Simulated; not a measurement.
**Run report: C$_{2}$H$_{2}$ClSi (charge +1), single-point calculation**

- system: C$_{2}$H$_{2}$ClSi, charge +1, SMILES [SiH+]=C=CCl
- method: RKS r2SCAN-D4/def2-TZVPP

The geometry is a minimum found at another level. The geometry comes from this level: PBE0-D4/def2-TZVP.

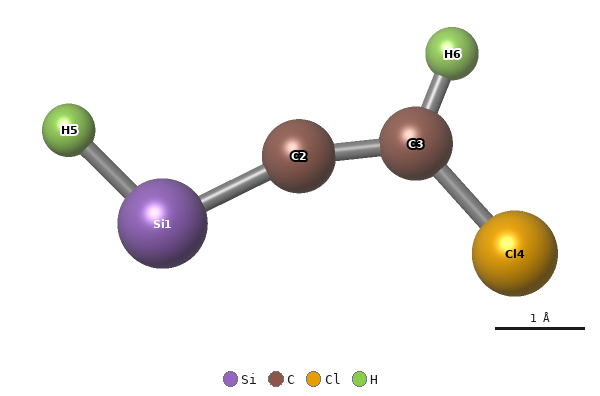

Figure 1. The structure (ball-and-stick view, seen on its broad side; atoms are numbered from 1 in the order of the input). Bond lengths as drawn: C–C 1.32 Å, C–Cl 1.67 Å, C–H 1.09 Å, C–Si 1.71 Å and H–Si 1.49 Å.

### Summary

| quantity | value |
| --- | --- |
| outcome | converged |
| total energy | −22493.7062 eV |
| mean-field energy | −22493.6761 eV |
| dispersion energy | −0.0302 eV |
| SCF solution under orbital rotations | stable |
| hardware | 2 threads of Arm Neoverse V1, 95 GiB of memory available, shared host |
| wall time | 4.6 s (CPU time 8.7 s) |
| peak memory | 0.2 GiB |

### Input
```yaml
crystal:
  periodic: [false, false, false]
  atoms:
    - {symbol: Si, position_ang: [-1.082149, 0.972058, -1.221674]}
    - {symbol: C, position_ang: [-0.033497, 0.196749, -0.109793]}
    - {symbol: C, position_ang: [0.473930, -0.742984, 0.671263]}
    - {symbol: Cl, position_ang: [-0.142786, -2.279205, 0.873566]}
    - {symbol: H, position_ang: [-0.592972, 2.360594, -1.454635]}
    - {symbol: H, position_ang: [1.377474, -0.507212, 1.241263]}
basis:
  gaussian: {orbitals: def2-TZVPP}
total_charge: 1
hamiltonian: {xc: r2scan, dispersion: d4}
```

Run as:
```bash
dft run in.yaml --threads 2 --pin off --events-out ev --progress --plain --max-ram 4352MiB
```

### Output
```
Functional definition: r2SCAN
  name "r2SCAN"
  cite "Furness, Kaplan, Ning, Perdew & Sun, J. Phys. Chem. Lett. 11, 8208 (2020) doi:10.1021/acs.jpclett.0c02405"
  cite "Furness, Kaplan, Ning, Perdew & Sun, J. Phys. Chem. Lett. 11, 9248 (2020) doi:10.1021/acs.jpclett.0c03077"
  parent r2scan
  parameter k0 = 0.174
  parameter k1 = 0.065
  parameter a1 = 4.9479
  exchange = r2scan_x(k0 = k0, k1 = k1, a1 = a1)
  correlation = r2scan_c
1060 factors; their error is unknown
mean field evaluation 1: about -22465.0761 eV, gradient 9.9e1 eV
mean field evaluation 2: about -22243.3202 eV, gradient 2.1e2 eV
mean field evaluation 4: about -22437.1577 eV, gradient 1.1e2 eV
mean field evaluation 8: about -22493.6743 eV, gradient 2.9e0 eV
mean field evaluation 16: about -22493.6760 eV, gradient 3.2e-3 eV
mean field -22493.67604077 eV, -826.6273477369 hartree, gradient 2.7e-5 eV, S^2 0.000000; 0 other end points of the search recorded, 0 dependent functions left out
reference -22493.67605174 eV, -826.6273481402 hartree; 22, 22 occupied and 152, 152 virtual orbitals, 1060 factors
Total energy: -22493.70624671 eV, -826.6284577848 hartree
```
